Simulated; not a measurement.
# Infrared lines of MgO

MgO (space group P6̄m2, No. 187), a = 2.909 Å and c = 2.657 Å. The modes were computed with PBEsol by linear response (a plane-wave cutoff of 420 eV and 9 × 9 × 8 k-points), at the computed lattice constants. Each line is drawn with a width of 12 cm⁻¹, chosen for the plot; the lines are those of transverse modes, and the longitudinal ones of polar modes lie higher.

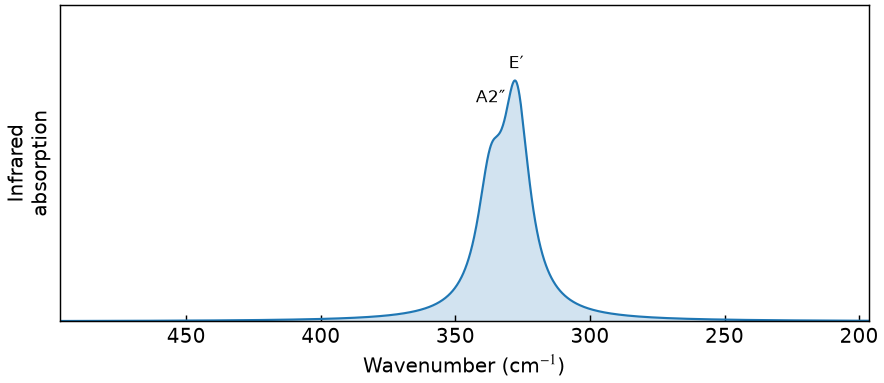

Of the 6 modes at the zone centre three are acoustic. The other 3 lie at two frequencies. In the infrared spectrum the E′ mode at 327.4 cm⁻¹ is the strongest.

This is not the usual form of MgO, which has the space group Fm3̄m.

The run (DFPT phonons, PBEsol, MgO, 2 atoms, k-mesh 9×9×8, cutoff 420 eV) took 32 s on 2 threads of Arm Neoverse V2, shared host.
